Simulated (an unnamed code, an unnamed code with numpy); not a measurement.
# LiC: band edges against volume, part 4 of 4

Aim: follow the gap, extrema and masses of LiC with volume.

unnamed code; DFT PBEsol, scalar-relativistic, plane waves, PAW.

So far, gap on the ground-state mesh (eV): step 2 (the cell as tabulated) 3.24; step 8 (curvature at the band edges, V/V0 1.03) 3.32; step 11 (curvature at the band edges, V/V0 0.97) 3.20; step 14 (curvature at the band edges, V/V0 0.94) 3.14; step 17 (curvature at the band edges, V/V0 0.9) 3.05.

### 19. Band mesh and path, V/V0 0.85

input.yaml

```yaml
crystal:
  lattice:
    - [-1.7034849103, 2.3499147391, 2.5449305178]
    - [1.7034849103, -2.3499147391, 2.5449305178]
    - [1.7034849103, 2.3499147391, -2.5449305178]
  atoms:
    - { symbol: Li, position: [0.7385982974, 0.2385982974, 0.5] }
    - { symbol: Li, position: [0.2614017026, 0.7614017026, 0.5] }
    - { symbol: C, position: [0.1332658956, 0.0, 0.1332658956] }
    - { symbol: C, position: [0.8667341044, 0.0, 0.8667341044] }
kpoints:
  mp_grid: { grid: [8, 8, 8] }
  band_path:
    path:
      - [[0.0, 0.0, 0.0], [0.5, 0.5, -0.5], [0.36201205, 0.63798795, -0.36201205]]
      - [[-0.36201205, 0.36201205, 0.36201205], [0.0, 0.0, 0.0], [0.46315345, -0.46315345, 0.46315345]]
      - [[0.53684655, 0.46315345, -0.46315345], [0.5, 0.5, -0.5]]
      - [[0.0, 0.0, 0.0], [0.0, 0.5, 0.0], [0.25, 0.25, 0.25], [0.5, 0.0, 0.0], [0.0, 0.0, 0.0], [0.0, 0.0, 0.5], [0.25, 0.25, 0.25]]
    npoints: 8
hamiltonian:
  xc: pbesol
scf:
  occupations: { method: gaussian, width: 0.01 }
  n_extra_bands: 10
output:
  eigenvalues: true
  boltztrap: { nscf_kmesh: [12, 12, 12] }
checkpoint:
  read: start.run
  write: ck
  compress: false
  write_wavefunctions: false
  write_every: 100000
```

The run is started by

```console
dft run input.yaml --threads 4 --pin off --max-ram 8192MiB --backend cpu --events-out ev --progress --plain --runs-dir out
```

Numbers of over 12 decimals in the logs are rounded to 6 here.

The program printed:

```text
[...]
Crystal: 4 atoms, lattice volume = 40.750 Å³
Basis set: ecut = 420 eV, 811 PW (Γ)
Bands: 17, of which v1, the nominal top of the filled ones, is band 7 counted from 1 (6 counted from 0)
Symmetry: 8 space group operations
[...]
k-points: 95 of 512
[...]
--- Band table (eV; the first three rows and the last of 95) ---
  k-point 0: bands = [... 3 lower, -0.1737, -0.1677, 1.5665, 1.7460, 4.8170, 8.4899, 10.4722, 12.2861, ... 6 higher]
  k-point 1: bands = [... 3 lower, -0.8097, 0.4707, 1.2994, 1.4796, 5.2311, 7.8842, 10.8159, 11.8810, ... 6 higher]
  k-point 2: bands = [... 3 lower, -1.2600, 0.4087, 0.7948, 1.4024, 6.1476, 6.5937, 11.2016, 12.3124, ... 6 higher]
  k-point 94: bands = [... 3 lower, -2.5004, -0.4840, 0.7116, 0.8974, 9.4277, 9.9337, 9.9632, 12.2118, ... 6 higher]
[key lines of the parts left out:]
SCF converged after 6 iterations
Free energy (F): -899.039266 eV
Fermi energy:    3.356863 eV
```

Elapsed: 2.1 s, on 4 threads of Arm Neoverse V2, shared host; peak memory 0.33 GiB; 7.5 s of CPU time.

The electronic bands at the labelled points (eV, zero at the Fermi level of the run; v1 is the highest filled band, c1 the lowest empty one):

```tsv
point	v4	v3	v2	v1	c1	c2	c3
Γ	-3.53	-3.52	-1.79	-1.61	1.46	5.13	7.12
X	-5.86	-3.84	-2.65	-2.46	6.07	6.58	6.61
F2	-5.29	-3.76	-3.59	-2.16	4.74	5.57	5.83
jump to Σ0	-5.29	-3.76	-3.59	-2.16	4.74	5.57	5.83
Γ	-3.53	-3.52	-1.79	-1.61	1.46	5.13	7.12
Y0	-5.86	-3.83	-2.63	-2.41	6.07	6.51	6.54
jump to U0	-5.86	-3.83	-2.63	-2.41	6.07	6.51	6.54
X	-5.86	-3.84	-2.65	-2.46	6.07	6.58	6.61
jump to Γ	-3.53	-3.52	-1.79	-1.61	1.46	5.13	7.12
R	-4.66	-4.21	-2.43	-2.32	1.66	6.11	7.27
W	-4.74	-3.97	-3.59	-1.46	2.61	4.52	8.94
S	-5.92	-2.38	-2.07	-2.06	4.22	4.87	7.55
Γ	-3.53	-3.52	-1.79	-1.61	1.46	5.13	7.12
T	-4.93	-3.69	-3.11	-1.76	1.86	4.11	9.13
W	-4.74	-3.97	-3.59	-1.46	2.61	4.52	8.94
```

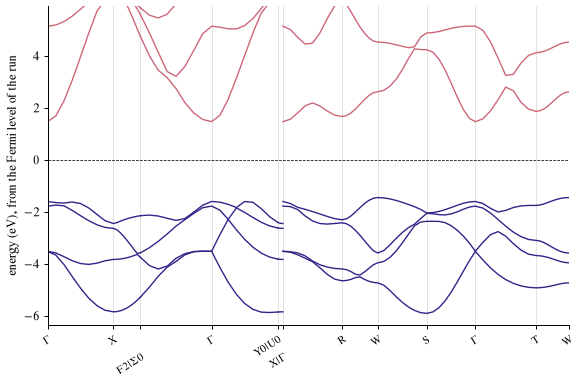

Electronic bands along the path; lines of filled and empty bands in two colours.

The path shows an indirect gap of 2.92 eV (valence top at W, conduction bottom at Γ). The least direct gap is 3.07 eV.

### 20. Effective masses, V/V0 0.85

input.yaml, the sections that differ from step 19:

```yaml
kpoints:
  mp_grid: { grid: [8, 8, 8] }
output:
  eigenvalues: true
  eigenstates:
    kpoints:
      - [0.0, 0.0, 0.0]
      - [-0.002168944, 0.002168944, 0.002168944]
      - [0.002992004, -0.002992004, 0.002992004]
      - [0.003240306, 0.003240306, -0.003240306]
      - [0.000581991, -0.000581991, 0.003649342]
      - [-0.003649342, 0.003649342, -0.000581991]
      - [0.000757567, 0.003824918, -0.000757567]
      - [-0.003824918, -0.000757567, 0.003824918]
      [... 257 more points cut here ...]
# crystal, hamiltonian, scf, checkpoint: as in step 19
```

The program printed:

```text
[...]
Crystal: 4 atoms, lattice volume = 40.750 Å³
Basis set: ecut = 420 eV, 811 PW (Γ)
Bands: 17, of which v1, the nominal top of the filled ones, is band 7 counted from 1 (6 counted from 0)
Symmetry: 8 space group operations
[...]
k-points: 95 of 512
[...]
--- Band table (eV; the first three rows and the last of 95) ---
  k-point 0: bands = [... 3 lower, -0.1737, -0.1677, 1.5665, 1.7460, 4.8170, 8.4899, 10.4722, 12.2861, ... 6 higher]
  k-point 1: bands = [... 3 lower, -0.8097, 0.4707, 1.2994, 1.4796, 5.2311, 7.8842, 10.8159, 11.8810, ... 6 higher]
  k-point 2: bands = [... 3 lower, -1.2600, 0.4087, 0.7948, 1.4024, 6.1476, 6.5937, 11.2016, 12.3124, ... 6 higher]
  k-point 94: bands = [... 3 lower, -2.5004, -0.4840, 0.7116, 0.8974, 9.4277, 9.9337, 9.9632, 12.2118, ... 6 higher]
[key lines of the parts left out:]
SCF converged after 6 iterations
Free energy (F): -899.039266 eV
Fermi energy:    3.356863 eV
```

Elapsed: 1.8 s, on 4 threads; peak memory 0.33 GiB; 6.4 s of CPU time.

At V/V0 = 0.85 the gap is 2.92 eV, from W to Γ, against 3.05 eV (W to Γ) at 0.9.

### 21. The series

This step: DFT PBEsol, scalar-relativistic, plane waves, PAW (unnamed code with numpy post-processing).

Series, by row:

```tsv
V/V0	pressure (GPa)	gap (eV)	VBM	CBM	electron conductivity mass (m_e)	hole conductivity mass (m_e)
1.06	-3.71	3.378	W	Γ	0.642	1.9
1.03	-2.9	3.321	W	Γ	0.626	1.83
0.97	-0.84	3.202	W	Γ	0.572	1.75
0.94	0.44	3.138	W	Γ	0.558	1.8
0.9	2.51	3.046	W	Γ	0.529	1.72
0.85	5.77	2.92	W	Γ	0.491	1.74
```

The gap by pressure:

```tsv
pressure (GPa)	gap (eV)
-3.71	3.38
-2.90	3.32
-0.84	3.20
0.44	3.14
2.51	3.05
5.77	2.92
```

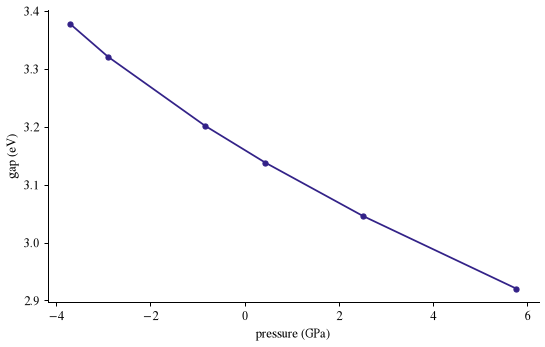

Gap, plotted against pressure.

### 22. Results

```yaml
v_v0_first_and_last: 1.06 and 0.85
pressure_gpa_first_and_last: -3.71 and 5.77
gap_ev_first_and_last: 3.378 and 2.920
electron_conductivity_mass_m_e_first_and_last: 0.642 and 0.491
hole_conductivity_mass_m_e_first_and_last: 1.9 and 1.74
```

The gap narrows with pressure over the whole range. A real crystal may change phase within this range. Semilocal functionals usually give gaps that are too small, and light masses that are too light along with them. Principal masses come from a fit over all directions and scatter against single directions by up to about 15 % where the bands are not parabolic.

[Launcher and loader lines and one remark on files are left out of these logs.]

[Logs are printed without paths, hosts, clocks, repeated set-up lines and the standing remarks that a program may print on its own settings, such as how far it seeks lower states.]

[Hosts, paths, dates, database ids (printed as entryN), source tags and the programs' standing remarks are cut or masked in the printed files.]
